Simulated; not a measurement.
WN2

Input file:

```
crystal:
  lattice:
    - [2.8961621637, 0.0, 0.0]
    - [-1.4480810818, 2.5081500072, 0.0]
    - [0.0, 0.0, 3.889168795]
  atoms:
    - { symbol: W, position: [0.6666666667, 0.3333333333, 0.5] }
    - { symbol: "N", position: [1.0, 0.0, 0.8187769498] }
    - { symbol: "N", position: [1.0, 0.0, 0.1812230502] }
basis:
  ecutwfc: 520.0
kpoints:
  mp_grid: { grid: [12, 12, 8] }
hamiltonian:
  xc: pbesol
  pseudopotentials: { kind: paw, paw: { folder: soft_1 } }
scf:
  occupations: { method: gaussian, width: 0.05 }
output:
  forces: true
  stress: true
  eigenvalues: true
  write_density: true
  write_potential: true
  elf: true
  volumetric_format: npy
```

Run with:

```sh
dft run input.yaml --threads 1 --pin off --max-ram 2048MiB --backend cpu --events-out ev --progress --plain --runs-dir out
```

Below, planes, directions and counts refer to the conventional cell (a = 2.90 Å, b = 2.90 Å, c = 3.89 Å, α = 90.00°, β = 90.00°, γ = 120.00°).

Space group P-6m2; a structure from a database of computed crystals, not necessarily the ambient phase; PAW files of the earlier set (soft_1).

The calculation used DFT PBEsol, scalar-relativistic, plane waves, PAW.

The density is the valence pseudo-density of a PAW calculation; it isn't the true density close to the nuclei.

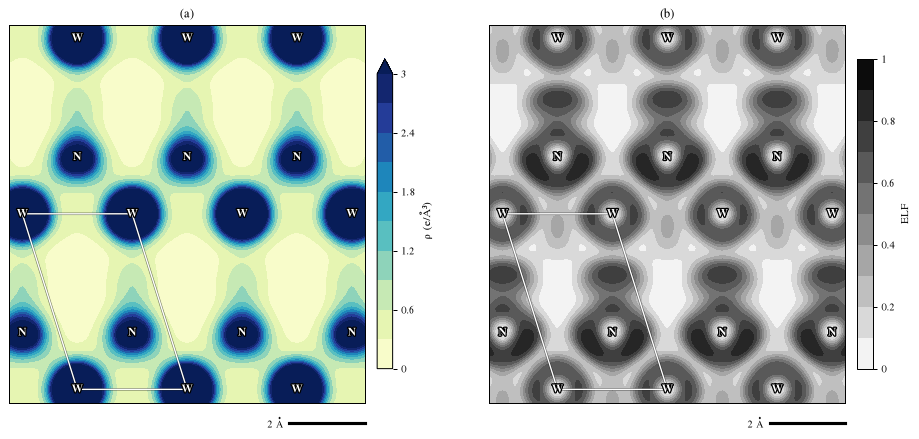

Figure 1. (a) valence pseudo-density; (b) electron localisation function on the (101̄) plane of the conventional cell.

Question: Describe what can be read from this map.

Answer: The plane passes through W and N nuclei.
Atoms just off the plane (N, 0.7 Å away) can leave unmarked features too.
W–N (2.08 Å): the density is about 0.81 e/Å³ at the midpoint; the ELF peaks at about 0.85 in the valence shell of N, 0.7 Å from its nucleus, and is about 0.25 at the midpoint.
W–W (2.90 Å): ρ is about 0.34 e/Å³ halfway; the ELF is about 0.30 at the midpoint (no localised pair shows between them).
Between the atoms the lowest density in this plane is 0.05 e/Å³.
The features right at W lie inside the PAW spheres, where the map follows smoothed inner orbitals and isn't to be read closely.

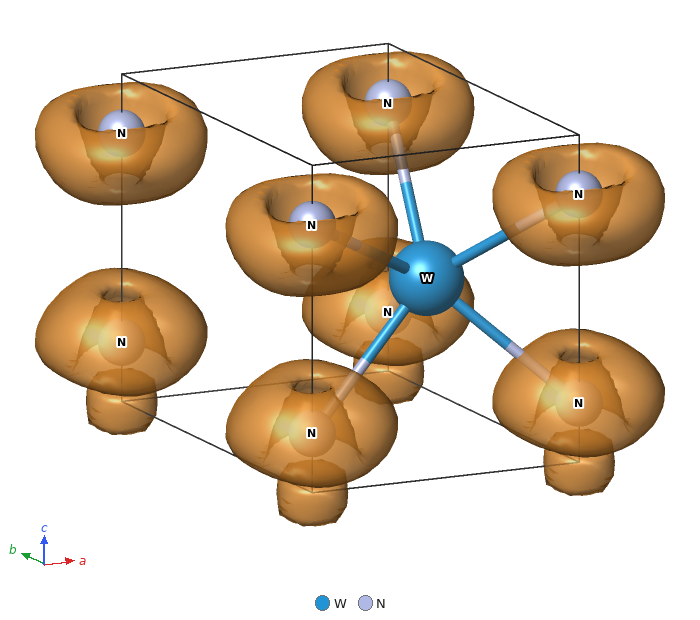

Figure 2. Isosurface of the ELF at 0.7 (orange), seen at an oblique angle. Only the valence region is drawn (cores and ρ < 0.01 e/Å³ removed). Sticks mark near contacts.

Question: Identify the bonds, lone pairs and shells in this picture.

Answer: The surface consists of one region between bonded N–N atoms (shared pairs) and two regions wrapped around N (the valence shell of each), counted in one cell of 3 atoms. Any copies at cell faces, edges or corners count once. Along the contacts the grid gives the following. N–N (1.41 Å): the ELF peaks at about 0.85 between the atoms (a shared electron pair).

Question: Metal or insulator at this level of theory?

Answer: It is gapped, with a Kohn–Sham gap of 1.2 eV on the k-point mesh, an upper bound to the gap of this method.

The PBEsol single point behind this (3 atoms in its input) took 5.4 s of wall time on one thread of Intel Xeon Platinum 8488C (Sapphire Rapids), with a peak memory of 0.42 GiB. The host was shared, and the program was a development build.
